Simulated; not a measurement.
Single-point calculation, with input and output: LiMg

System: LiMg (2 atoms in the cell).
Method: DFT r2SCAN, scalar-relativistic, plane waves, PAW, no spin polarisation.

The structure derives from a Materials Project entry. Figures and captions count atoms from 1; the log counts them from 0 in places.

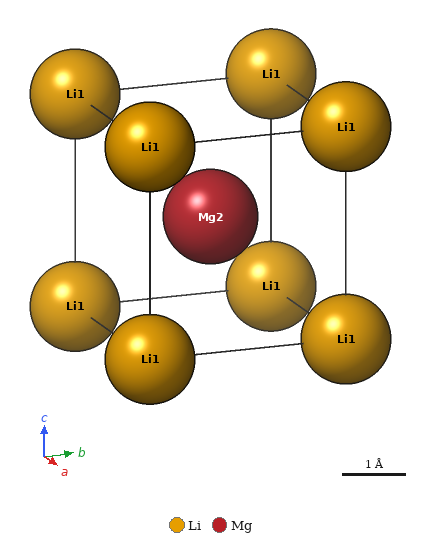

Fig. 1: The input geometry (spheres-only view of the cell of the calculation, seen slightly off an axis; atoms are numbered from 1 in the order of the input).

### Input file
```yaml
crystal:
  lattice:
    - [3.378185, 0.0, 0.0]
    - [0.0, 3.378185, 0.0]
    - [0.0, 0.0, 3.55261]
  atoms:
    - { symbol: Li, position: [0.0, 0.0, 0.0] }
    - { symbol: Mg, position: [0.5, 0.5, 0.5] }
basis:
  ecutwfc: 500
kpoints:
  mp_grid: { grid: [6, 6, 6] }
hamiltonian:
  xc: r2scan
scf:
  occupations: { method: gaussian, width: 0.1 }
output:
  forces: true
  stress: true
  eigenvalues: true
```

### The program's output
```
Engine: dft, aarch64-unknown-linux-gnu
Pseudopotentials: kind: paw
Pseudopotential: Li, paw, valence charge 3, recommended cutoff 500 eV (meta_gga), Li.paw
Pseudopotential: Mg, paw, valence charge 10, recommended cutoff 500 eV (meta_gga), Mg.paw
Functional definition: r2SCAN
  parameter k0 = 0.174
  parameter k1 = 0.065
  parameter a1 = 4.9479
  exchange = r2scan_x(k0 = k0, k1 = k1, a1 = a1)
  correlation = r2scan_c
Crystal: 2 atoms, lattice volume = 40.543 Å³
Basis set: ecut = 500 eV, 1045 PW (Γ), exchange–correlation on 100×100×108 points (64 copies of the dense FFT grid, shifted against one another)
Bands: 11, of which v1, the nominal top of the filled ones, is band 7 counted from 1 (6 counted from 0)
Symmetry: 16 space group operations
Space group: P4/mmm (ITA 123), of the structure as read, at distance tolerance 3.4e-5 Å
k-points: 40 of 216
Non-local potential: Li, projectors of the file, l = 0: 3, l = 1: 2, l = 2: 1
Non-local potential: Mg, projectors of the file, l = 0: 3, l = 1: 2, l = 2: 1
PAW form: soft (Blöchl's): semilocal exchange-correlation on the pseudo side does not see the compensation charge
PAW frozen core: Mg, regenerated for the run's functional (the file was generated under x = pbe(κ = 0.804, μ = 0.2195149727645171), c = pbe(β = 0.06672455060314922))
PAW one-centre angular grid: Li, 302 points (default); XC on 327 of its mesh's 2665 points in the sphere
PAW one-centre angular grid: Mg, 302 points (default); XC on 224 Gauss nodes
Initial density: superposition of atomic densities (neutral atoms: chi_scale 0, normalization atom), corrected by the library's trained network
Initial wavefunctions: pseudopotential atomic-orbital guess
Functional: x = r2scan, c = r2scan; τ floored in thin density (d = 2e-4 eV/Å³)
SCF iter   1: F=—  HF=-2131.587964 eV  |F-HF|=—  |Δ(HF+E_count)|=         —  Δρ=6.04e-3  dr2=5.20e-3  dr2_τ=9.27e-4  ethr=1.77e-3  ⟨swp⟩=5.1  Hψ=2675  notcnv=0
preconditioner: auto → none  [metal: Δε(μ)=0.040 eV  Ē_g=7.914 eV  σ=0.100 eV  W_gap=0.22  n_scr=6 (ndim 8)  ℏωp=10.1 eV  f_vac=0.000  D(μ)=1.82/eV (n_scr^D=18)  sad-step TF]
SCF iter   2: F=—  HF=-2131.594585 eV  |F-HF|=—  |Δ(HF+E_count)|=   6.62e-3  Δρ=2.52e-3  dr2=1.62e-3  dr2_τ=4.66e-5  ethr=4.00e-5  ⟨swp⟩=2.0  Hψ=1187  notcnv=0  defer=13
SCF iter   3: F=—  HF=-2131.594980 eV  |F-HF|=—  |Δ(HF+E_count)|=   3.95e-4  Δρ=5.77e-4  dr2=8.62e-5  dr2_τ=2.69e-6  ethr=1.24e-5  ⟨swp⟩=2.8  Hψ=698  notcnv=0  defer=13
SCF iter   4: F=—  HF=-2131.595034 eV  |F-HF|=—  |Δ(HF+E_count)|=   5.42e-5  Δρ=6.40e-5  dr2=1.16e-6  dr2_τ=6.14e-8  ethr=6.63e-7  ⟨swp⟩=2.0  Hψ=487  notcnv=0  defer=13
iter 5 did not close the SCF: its close was put off for the readings that it lacked (scf_convergence_deferred on its scf_iter line)
SCF iter   5: F=-2131.595035 eV  HF=-2131.595035 eV  |F-HF|=1.14e-8  |Δ(HF+E_count)|=   1.57e-6  Δρ=4.78e-6  dr2=4.72e-9  dr2_τ=5.56e-10  ethr=8.96e-9  ⟨swp⟩=2.5  Hψ=658  notcnv=0  defer=13
SCF iter   6: F=-2131.595035 eV  HF=-2131.595035 eV  |F-HF|=5.46e-12  |Δ(HF+E_count)|=   1.37e-8  Δρ=3.33e-7  dr2=4.84e-11  dr2_τ=2.88e-12  ethr=3.63e-11  ⟨swp⟩=3.0  Hψ=1529  notcnv=0
SCF 1 converged in 6 iterations: F = -2131.595035 eV  dr2 = 4.84e-11
  greatest PAW one-centre occupation: 1.000 electrons in one spin orbital (limit 2), on the Mg atom at site 1 (counted from 0), in its partial waves of l = 0
SCF converged after 6 iterations
Free energy (F): -2131.595035 eV
Harris-Foulkes:  -2131.595035 eV  (|F-HF|=5.46e-12)
Internal energy: -2131.585920 eV  (E = F + TS)
E sigma→0 (E₀):  -2131.590478 eV
Entropy (-TS):   -0.009115 eV (-4.558 meV/atom)
Fermi energy:    3.682083 eV
--- Per-component energies (eV) ---
  E_band       = -475.774998
  E_kinetic    = 95.808043
  E_local      = -1848.040056  (includes V_loc(G=0)·N_el)
  E_nonlocal   = 62.696448
  E_hartree    = 661.058517
  E_xc         = -36.136119
  E_vxc        = -52.205797  (∫ρ·V_xc dr)
  E_paw        = -318.212100  (= ΣΔE_a)
  E_vpaw       = -59.484158  (= ΣTr[D̂ρ^β])
  E_aug_tail   = -0.000103  (compensation charges beyond the density's cutoff)
  E_vtau       = 3.333482  (kinetic-family band-sum trace: ∫τ·v_τ [+ j·A + Jᵃ·Aᵃ] dr)
  E_ewald      = -748.734342
  E_core_change = -0.026208  (= ΣΔE_core)
  E_smearing   = -0.009115  (= −TS)
  E_closure    = -0.000000  (closes the sum)
  Σ components = -2131.595035   (vs F -2131.595035, Δ=0.00e0)
--- Forces (eV/Å), atoms counted from 1 ---
  atom   1  Li     0.00000000    -0.00000000     0.00000000
  atom   2  Mg     0.00000000     0.00000000     0.00000000
  max |Σ_I F_I| component: 2.47e-32 eV/Å
--- Stress (GPa, compression-positive) ---
       -0.554025       0.000000       0.000000
        0.000000      -0.554025       0.000000
        0.000000       0.000000       1.076319
  P = ⅓ Tr σ = -0.0106 GPa (-0.106 kbar)
--- Band table (eV; the first three rows and the last of 40) ---
  k-point 0: bands = ["-75.1964", "-43.9070", "-40.2900", "-40.2900", "-40.2870", "-2.2519", "8.3525", "9.5104", "9.6436", "9.6436", "10.1728"]
  k-point 1: bands = ["-75.1963", "-43.9067", "-40.2899", "-40.2899", "-40.2882", "-1.9427", "5.6363", "9.9605", "9.9605", "10.5081", "12.5184"]
  k-point 2: bands = ["-75.1963", "-43.9061", "-40.2907", "-40.2897", "-40.2897", "-1.0440", "2.9655", "10.8975", "10.8975", "11.4728", "14.8970"]
  k-point 39: bands = ["-75.1954", "-43.9013", "-40.2980", "-40.2980", "-40.2903", "6.1731", "6.1731", "6.1736", "6.3519", "6.3519", "6.6157"]
```

### Summary

```json
{"quantity": "outcome", "value": "converged"}
{"quantity": "space group (tolerance 0.01 Å)", "value": "P4/mmm (123)"}
{"quantity": "electrons treated", "value": "13"}
{"quantity": "free energy", "value": "−2131.5950 eV"}
{"quantity": "Fermi energy", "value": "3.682 eV"}
{"quantity": "gap on the k-point mesh", "value": "none (metallic)"}
{"quantity": "pressure", "value": "−0.01 GPa"}
{"quantity": "largest force (length of the vector)", "value": "under 0.001 eV/Å"}
{"quantity": "hardware", "value": "1 thread of an Arm (aarch64) CPU, shared host"}
{"quantity": "wall time", "value": "2.8 s"}
{"quantity": "peak memory", "value": "0.35 GiB"}
```
